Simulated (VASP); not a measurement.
# Neighbours in Sn₂Ir, shell by shell

Sn₂Ir in the cubic space group Fm3̄m; a = 6.348 Å. The picture shows the structure after relaxing cell and atoms with PBEsol in VASP.

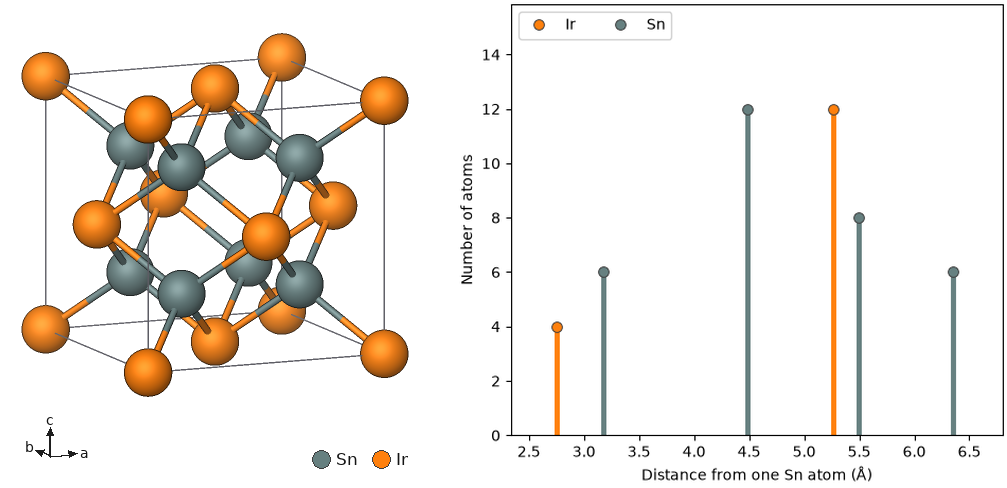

Counting outward from one Sn, the atoms come in shells: 4 Ir at 2.75 Å, 6 Sn at 3.17 Å, 12 Sn at 4.49 Å and 12 Ir at 5.26 Å. A pair distribution function has its peaks at these distances, each broadened by the atoms' motion. The nearest other Sn atoms lie 3.17 Å away, 1.15 times as far as the first shell.

```
distance (Å)  element  atoms
       2.749       Ir      4
       3.174       Sn      6
       4.489       Sn     12
       5.264       Ir     12
       5.498       Sn      8
       6.348       Sn      6
```

Run time: 29 s on 4 MPI ranks of Intel Xeon 6975P-C (Granite Rapids), shared host (VASP, cell relaxation, PBEsol, Sn2Ir, 3 atoms, k-mesh 14×14×14, cutoff 450 eV).
